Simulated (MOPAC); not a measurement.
# C6H12O (ethyl isopropyl ketone) at AM1

Aim: a geometry optimisation of C6H12O (ethyl isopropyl ketone). 

The calculation is run with MOPAC 23.2.5.

8 further runs of the same task are left out: 8 set aside as unsound or not needed.

**What was measured.**

From CRC Handbook of Chemistry and Physics, for the gas at 298.15 K: heat of formation -68.4 kcal/mol.

The results are compared with them further down.

## (1) The structure to begin with

C6H12O has 19 atoms, charge 0, and is taken as a singlet. SMILES: `CCC(=O)C(C)C`. All atoms were displaced at random from a relaxed shape. The run starts from this shape.

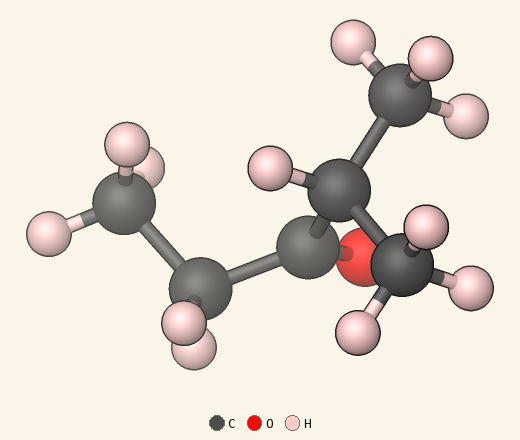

Viewed from a chosen angle; carbon dark grey, oxygen red, hydrogen pink.

## (2) A structure relaxation at AM1

The input, c6h12o.mop:

```
AM1 BONDS GNORM=0.05 DISP CYCLES=300 GRADIENTS AUX(PRECISION=6) THREADS=1
C6H12O charge 0

C      2.017357 +1    -0.942282 +1     1.038076 +1
C      1.318032 +1    -1.134971 +1    -0.309023 +1
C     -0.153649 +1    -0.825255 +1    -0.188280 +1
O     -0.976691 +1    -1.719786 +1    -0.094306 +1
C     -0.536767 +1     0.648768 +1    -0.142243 +1
C     -1.023362 +1     1.021073 +1    -1.542842 +1
C     -1.614568 +1     0.889290 +1     0.899208 +1
H      1.566713 +1    -1.606262 +1     1.771983 +1
H      3.049503 +1    -1.180866 +1     0.938410 +1
H      1.917148 +1     0.055710 +1     1.403756 +1
H      1.462900 +1    -2.145464 +1    -0.655900 +1
H      1.752405 +1    -0.424448 +1    -1.053918 +1
H      0.349657 +1     1.249348 +1     0.106603 +1
H     -0.244651 +1     0.843230 +1    -2.279814 +1
H     -1.903856 +1     0.424265 +1    -1.809386 +1
H     -1.311793 +1     2.064481 +1    -1.551678 +1
H     -1.235957 +1     0.665171 +1     1.881538 +1
H     -2.477760 +1     0.214063 +1     0.709382 +1
H     -1.982630 +1     1.928485 +1     0.857634 +1
```

Started as:

```console
$ mopac c6h12o.mop
```

c6h12o.out:

```text
MOPAC v23.2.5
AM1 CALCULATION RESULTS

 *  AM1        - The AM1 Hamiltonian to be used
 *  THREADS=1  - MULTI-THREADING NOT USED
 *  CYCLES=    - DO A MAXIMUM OF 300 STEPS
 *  GNORM      - EXIT WHEN GRADIENT NORM DROPS BELOW 0.050
 *  AUX        - OUTPUT AUXILIARY INFORMATION
 *  GRADIENTS  - ALL GRADIENTS TO BE PRINTED
 *  DISP       - PRINT DISPERSION AND HYDROGEN BOND ENERGIES
 *  BONDS      - FINAL BOND-ORDER MATRIX TO BE PRINTED
AM1 BONDS GNORM=0.05 DISP CYCLES=300 GRADIENTS AUX(PRECISION=6) THREADS=1
 C6H12O charge 0

   ATOM   CHEMICAL          X               Y               Z
  NUMBER   SYMBOL      (ANGSTROMS)     (ANGSTROMS)     (ANGSTROMS)

     1       C          2.01735700  *  -0.94228200  *   1.03807600  *
     2       C          1.31803200  *  -1.13497100  *  -0.30902300  *
     3       C         -0.15364900  *  -0.82525500  *  -0.18828000  *
[... 15 lines of this table left out ...]
    19       H         -1.98263000  *   1.92848500  *   0.85763400  *

          CARTESIAN COORDINATES

    NO.       ATOM           X           Y           Z

     1         C          2.0174     -0.9423      1.0381
     2         C          1.3180     -1.1350     -0.3090
     3         C         -0.1536     -0.8253     -0.1883
[... 15 lines of this table left out ...]
    19         H         -1.9826      1.9285      0.8576

           Empirical Formula: C6 H12 O  =    19 atoms

      MOLECULAR POINT GROUP   :   C1

      RHF CALCULATION, NO. OF DOUBLY OCCUPIED LEVELS = 21

          Geometry optimization using EF

          DIAGONAL MATRIX USED AS START HESSIAN

 CYCLE:     1 TIME:   0.008 TIME LEFT:  2.00D  GRAD.:   140.223 HEAT: -58.93452
 CYCLE:     2 TIME:   0.000 TIME LEFT:  2.00D  GRAD.:   120.281 HEAT: -62.53427
 CYCLE:     3 TIME:   0.008 TIME LEFT:  2.00D  GRAD.:    81.297 HEAT: -64.14620
 CYCLE:     4 TIME:   0.000 TIME LEFT:  2.00D  GRAD.:    50.756 HEAT: -64.54169
 CYCLE:     5 TIME:   0.008 TIME LEFT:  2.00D  GRAD.:    17.605 HEAT: -65.08624
 CYCLE:     6 TIME:   0.008 TIME LEFT:  2.00D  GRAD.:    15.518 HEAT: -65.13111
 CYCLE:     7 TIME:   0.000 TIME LEFT:  2.00D  GRAD.:    16.678 HEAT: -65.14289
 CYCLE:     8 TIME:   0.008 TIME LEFT:  2.00D  GRAD.:     6.995 HEAT: -65.20968
 CYCLE:     9 TIME:   0.000 TIME LEFT:  2.00D  GRAD.:     3.612 HEAT: -65.22442
 CYCLE:    10 TIME:   0.008 TIME LEFT:  2.00D  GRAD.:     7.087 HEAT: -65.22761
 CYCLE:    11 TIME:   0.000 TIME LEFT:  2.00D  GRAD.:     5.898 HEAT: -65.23885
 CYCLE:    12 TIME:   0.000 TIME LEFT:  2.00D  GRAD.:     6.698 HEAT: -65.24521
 CYCLE:    13 TIME:   0.008 TIME LEFT:  2.00D  GRAD.:     4.281 HEAT: -65.25936
 CYCLE:    14 TIME:   0.000 TIME LEFT:  2.00D  GRAD.:     4.822 HEAT: -65.26288
 CYCLE:    15 TIME:   0.008 TIME LEFT:  2.00D  GRAD.:     2.096 HEAT: -65.27155
 CYCLE:    16 TIME:   0.000 TIME LEFT:  2.00D  GRAD.:     3.944 HEAT: -65.27456
 CYCLE:    17 TIME:   0.008 TIME LEFT:  2.00D  GRAD.:     2.307 HEAT: -65.27995
 CYCLE:    18 TIME:   0.000 TIME LEFT:  2.00D  GRAD.:     2.007 HEAT: -65.28142
 CYCLE:    19 TIME:   0.000 TIME LEFT:  2.00D  GRAD.:     1.512 HEAT: -65.28297
 CYCLE:    20 TIME:   0.008 TIME LEFT:  2.00D  GRAD.:     2.036 HEAT: -65.28310
 CYCLE:    21 TIME:   0.000 TIME LEFT:  2.00D  GRAD.:     1.078 HEAT: -65.28442
 CYCLE:    22 TIME:   0.008 TIME LEFT:  2.00D  GRAD.:     1.387 HEAT: -65.28458
 CYCLE:    23 TIME:   0.000 TIME LEFT:  2.00D  GRAD.:     0.548 HEAT: -65.28531
 CYCLE:    24 TIME:   0.000 TIME LEFT:  2.00D  GRAD.:     0.614 HEAT: -65.28570
 CYCLE:    25 TIME:   0.008 TIME LEFT:  2.00D  GRAD.:     0.769 HEAT: -65.28605
 CYCLE:    26 TIME:   0.000 TIME LEFT:  2.00D  GRAD.:     0.681 HEAT: -65.28630
 CYCLE:    27 TIME:   0.000 TIME LEFT:  2.00D  GRAD.:     0.496 HEAT: -65.28667
 CYCLE:    28 TIME:   0.008 TIME LEFT:  2.00D  GRAD.:     0.634 HEAT: -65.28703
 CYCLE:    29 TIME:   0.000 TIME LEFT:  2.00D  GRAD.:     0.593 HEAT: -65.28753
 CYCLE:    30 TIME:   0.000 TIME LEFT:  2.00D  GRAD.:     0.584 HEAT: -65.28800
 CYCLE:    31 TIME:   0.008 TIME LEFT:  2.00D  GRAD.:     0.524 HEAT: -65.28839
 CYCLE:    32 TIME:   0.000 TIME LEFT:  2.00D  GRAD.:     0.639 HEAT: -65.28898
 CYCLE:    33 TIME:   0.008 TIME LEFT:  2.00D  GRAD.:     0.655 HEAT: -65.28950
 CYCLE:    34 TIME:   0.000 TIME LEFT:  2.00D  GRAD.:     0.675 HEAT: -65.29007
 CYCLE:    35 TIME:   0.000 TIME LEFT:  2.00D  GRAD.:     0.684 HEAT: -65.29074
 CYCLE:    36 TIME:   0.008 TIME LEFT:  2.00D  GRAD.:     0.720 HEAT: -65.29182
 CYCLE:    37 TIME:   0.000 TIME LEFT:  2.00D  GRAD.:     0.668 HEAT: -65.29271
[... 71 lines left out ...]
          FINAL HEAT OF FORMATION =        -65.34795 KCAL/MOL =    -273.41584 KJ/MOL
[... 1 line left out ...]
          TOTAL ENERGY            =     -28935.06363 KCAL/MOL = ELECTRONIC ENERGY + CORE-CORE REPULSION
[... 2 lines left out ...]
          DISPERSION ENERGY       =          0.00000 KCAL/MOL
                              SUM =        -65.34795 KCAL/MOL = FINAL HEAT OF FORMATION
[... 1 line left out ...]
          TOTAL ENERGY            =      -1254.74312 EV
          ELECTRONIC ENERGY       =      -5509.06812 EV
[... 8 lines left out ...]
          MOLECULAR WEIGHT        =        100.1602         POINT GROUP:  C1
[... 13 lines left out ...]
       FINAL  POINT  AND  DERIVATIVES
[... 26 lines left out ...]
     25          9  H    CARTESIAN X     3.163177     -0.000136  KCAL/ANGSTROM
     26          9  H    CARTESIAN Y    -1.176334     -0.001530  KCAL/ANGSTROM
     27          9  H    CARTESIAN Z     0.730020     -0.002277  KCAL/ANGSTROM
     28         10  H    CARTESIAN X     2.009435     -0.004431  KCAL/ANGSTROM
     29         10  H    CARTESIAN Y     0.085462     -0.005285  KCAL/ANGSTROM
     30         10  H    CARTESIAN Z     1.330266     -0.004274  KCAL/ANGSTROM
     31         11  H    CARTESIAN X     1.397960     -0.004299  KCAL/ANGSTROM
     32         11  H    CARTESIAN Y    -2.158769     -0.002721  KCAL/ANGSTROM
     33         11  H    CARTESIAN Z    -0.723356      0.001413  KCAL/ANGSTROM
     34         12  H    CARTESIAN X     1.664247     -0.002029  KCAL/ANGSTROM
     35         12  H    CARTESIAN Y    -0.408342     -0.000985  KCAL/ANGSTROM
     36         12  H    CARTESIAN Z    -1.119239     -0.005079  KCAL/ANGSTROM
     37         13  H    CARTESIAN X     0.305670     -0.001025  KCAL/ANGSTROM
     38         13  H    CARTESIAN Y     1.230007     -0.001173  KCAL/ANGSTROM
     39         13  H    CARTESIAN Z     0.261683      0.003798  KCAL/ANGSTROM
     40         14  H    CARTESIAN X    -0.031067      0.005134  KCAL/ANGSTROM
     41         14  H    CARTESIAN Y     0.886403      0.006771  KCAL/ANGSTROM
     42         14  H    CARTESIAN Z    -2.190545     -0.001553  KCAL/ANGSTROM
     43         15  H    CARTESIAN X    -1.773189      0.008370  KCAL/ANGSTROM
     44         15  H    CARTESIAN Y     0.463035     -0.006899  KCAL/ANGSTROM
     45         15  H    CARTESIAN Z    -1.906557     -0.001811  KCAL/ANGSTROM
     46         16  H    CARTESIAN X    -1.173995     -0.011924  KCAL/ANGSTROM
     47         16  H    CARTESIAN Y     2.133707      0.001266  KCAL/ANGSTROM
     48         16  H    CARTESIAN Z    -1.536402      0.001872  KCAL/ANGSTROM
     49         17  H    CARTESIAN X    -1.468427      0.009787  KCAL/ANGSTROM
     50         17  H    CARTESIAN Y     0.642177      0.009869  KCAL/ANGSTROM
     51         17  H    CARTESIAN Z     1.878506      0.001712  KCAL/ANGSTROM
     52         18  H    CARTESIAN X    -2.610700      0.004543  KCAL/ANGSTROM
     53         18  H    CARTESIAN Y     0.225389     -0.007555  KCAL/ANGSTROM
     54         18  H    CARTESIAN Z     0.537106      0.003170  KCAL/ANGSTROM
     55         19  H    CARTESIAN X    -2.065284     -0.004444  KCAL/ANGSTROM
     56         19  H    CARTESIAN Y     1.944346      0.000383  KCAL/ANGSTROM
     57         19  H    CARTESIAN Z     0.763504     -0.003300  KCAL/ANGSTROM

   ATOM   CHEMICAL          X               Y               Z
  NUMBER   SYMBOL      (ANGSTROMS)     (ANGSTROMS)     (ANGSTROMS)

     1       C          2.08738329  *  -0.95587624  *   0.93372213  *
     2       C          1.28378682  *  -1.11229378  *  -0.33260174  *
     3       C         -0.17610111  *  -0.83328133  *  -0.09190170  *
[... 15 lines of this table left out ...]
    19       H         -2.06528364  *   1.94434628  *   0.76350441  *

                             CARTESIAN COORDINATES

   1    C        2.087383294    -0.955876236     0.933722132
   2    C        1.283786824    -1.112293779    -0.332601739
   3    C       -0.176101108    -0.833281331    -0.091901699
[... 15 lines of this table left out ...]
  19    H       -2.065283638     1.944346276     0.763504412

           Empirical Formula: C6 H12 O  =    19 atoms

      MOLECULAR POINT GROUP   :   C1

                  EIGENVALUES
 -39.97189 -35.38453 -33.71467 -28.02872 -26.12060 -23.10861 -19.75468 -17.07448
 -16.46081 -15.43432 -15.15499 -14.68018 -13.77580 -13.28017 -13.18779 -13.05436
 -12.75871 -12.20411 -12.02997 -11.80264 -10.28480   0.93995   2.97498   3.58963
   3.60932   3.85641   3.94917   4.14133   4.22836   4.34143   4.42814   4.56786
   4.61340   4.66723   4.71459   4.79109   4.90775   4.95047   5.05884   6.54837

              NET ATOMIC CHARGES AND DIPOLE CONTRIBUTIONS

  ATOM NO.   TYPE          CHARGE      No. of ELECS.   s-Pop       p-Pop
    1          C          -0.204531        4.2045     1.22243     2.98210
    2          C          -0.212466        4.2125     1.22482     2.98765
    3          C           0.229750        3.7702     1.25078     2.51947
[... 15 lines of this table left out ...]
   19          H           0.075852        0.9241     0.92415
 DIPOLE           X         Y         Z       TOTAL
 POINT-CHG.     1.464     1.763    -0.306     2.312
 HYBRID         0.252     0.226    -0.074     0.347
 SUM            1.716     1.990    -0.380     2.655

          ATOMIC ORBITAL ELECTRON POPULATIONS

     Atom    s        px        py        pz
    1  C   1.22243   0.99716   1.02197   0.96297
    2  C   1.22482   0.94877   1.04360   0.99528
    3  C   1.25078   0.90199   0.90615   0.71133
    4  O   1.91135   1.55481   1.48089   1.34135
    5  C   1.21579   1.00367   0.95675   0.97759
    6  C   1.22554   1.02050   1.01967   0.93865
    7  C   1.22495   0.97624   1.01844   0.98585
    8  H   0.91380
    9  H   0.91892
   10  H   0.92534
   11  H   0.89089
   12  H   0.90332
   13  H   0.90055
   14  H   0.92609
   15  H   0.91216
   16  H   0.91818
   17  H   0.92217
   18  H   0.90515
   19  H   0.92415

          BONDING CONTRIBUTION OF EACH M.O.

  1.3037  1.3779  1.6861  1.7745  1.5830  1.7990  1.4647  1.7940  1.8794  1.9344
  1.9192  2.0335  1.9906  1.6805  1.9851  2.0312  1.9286  2.0424  2.0308  2.0440
  1.2332 -1.8598 -2.1160 -1.9275 -1.9448 -1.9300 -1.9051 -2.0134 -1.9138 -2.0374
 -1.9452 -1.9461 -1.9806 -1.9587 -1.9898 -2.0384 -1.9963 -2.0383 -2.0372 -1.9376

            (VALENCIES)   BOND ORDERS

     1  C     (3.941)     2  C 0.989    10  H 0.975     8  H 0.975     9  H 0.974     4  O 0.013

     2  C     (3.942)     1  C 0.989    11  H 0.962    12  H 0.961     3  C 0.929     4  O 0.051     5  C 0.031
[... 33 lines of this table left out ...]
    19  H     (0.994)     7  C 0.975

 *                    *
 * JOB ENDED NORMALLY *
 *                    *

 TOTAL JOB TIME:             0.34 SECONDS

 == MOPAC DONE ==
```

Wall time 0.36 s (1 thread of Arm Neoverse V1, shared host).

Step by step:

```tsv
step	energy from the first frame kept (eV)	largest force (eV/Å)
0	0.0000	2.2005
4	-0.2668	0.3989
8	-0.2728	0.0796
12	-0.2743	0.0891
16	-0.2752	0.0461
20	-0.2754	0.0186
24	-0.2754	0.0127
28	-0.2755	0.0096
32	-0.2756	0.0137
36	-0.2757	0.0132
40	-0.2759	0.0167
44	-0.2761	0.0116
48	-0.2762	0.0065
52	-0.2763	0.0099
56	-0.2764	0.0061
60	-0.2767	0.0221
64	-0.2777	0.0328
68	-0.2780	0.0240
72	-0.2781	0.0093
76	-0.2781	0.0020
80	-0.2781	0.0049
84	-0.2781	0.0149
88	-0.2781	0.0094
92	-0.2781	0.0022
95	-0.2781	0.0011
```

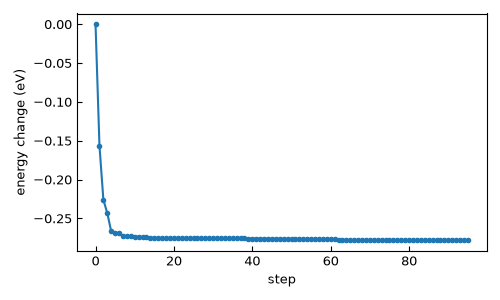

Energy along the run.

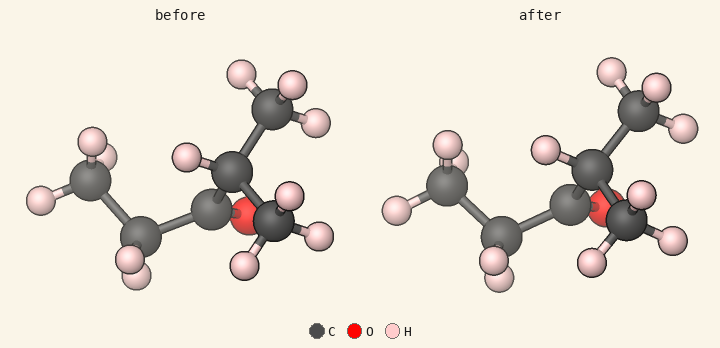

Before and after, at one scale.

After the run. Some bond lengths: C1–C2 1.508 Å, C2–C3 1.506 Å, C3–O4 1.234 Å, C3–C5 1.513 Å, C5–C6 1.516 Å, C5–C7 1.514 Å, C1–H8 1.117 Å, C1–H9 1.117 Å, C1–H10 1.117 Å, C2–H11 1.123 Å, C2–H12 1.122 Å, C5–H13 1.127 Å, C6–H14 1.117 Å, C6–H15 1.117 Å, C6–H16 1.117 Å, C7–H17 1.116 Å. Some angles: C1–C2–C3 111.3°, C2–C3–O4 121.7°, C2–C3–C5 115.7°, O4–C3–C5 122.6°, C3–C5–C6 109.4°, C3–C5–C7 111.1°, C6–C5–C7 110.8°, C1–C2–H11 109.6°, C1–C2–H12 110.1°, C3–C2–H11 109.1°.

## (3) Results

Level: AM1.

| quantity | value |
| --- | --- |
| total energy at the end | -46.11096 Eh |
| dipole moment | 2.65 D |
| HOMO energy | -10.29 eV |
| LUMO energy | 0.94 eV |
| HOMO–LUMO gap | 11.22 eV |
| heat of formation | -65.3 kcal/mol |

What this shows: At the final geometry: Some bond lengths: C1–C2 1.508 Å, C2–C3 1.506 Å, C3–O4 1.234 Å, C3–C5 1.513 Å, C5–C6 1.516 Å, C5–C7 1.514 Å, C1–H8 1.117 Å, C1–H9 1.117 Å, C1–H10 1.117 Å, C2–H11 1.123 Å, C2–H12 1.122 Å, C5–H13 1.127 Å, C6–H14 1.117 Å, C6–H15 1.117 Å, C6–H16 1.117 Å, C7–H17 1.116 Å. Some angles: C1–C2–C3 111.3°, C2–C3–O4 121.7°, C2–C3–C5 115.7°, O4–C3–C5 122.6°, C3–C5–C6 109.4°, C3–C5–C7 111.1°, C6–C5–C7 110.8°, C1–C2–H11 109.6°, C1–C2–H12 110.1°, C3–C2–H11 109.1°. The optimisation took 95 steps and changed the energy by -0.278 eV. The measured heat of formation at 298 K is -68.4 kcal/mol (CRC Handbook of Chemistry and Physics); the method is off by +3.0 kcal/mol.
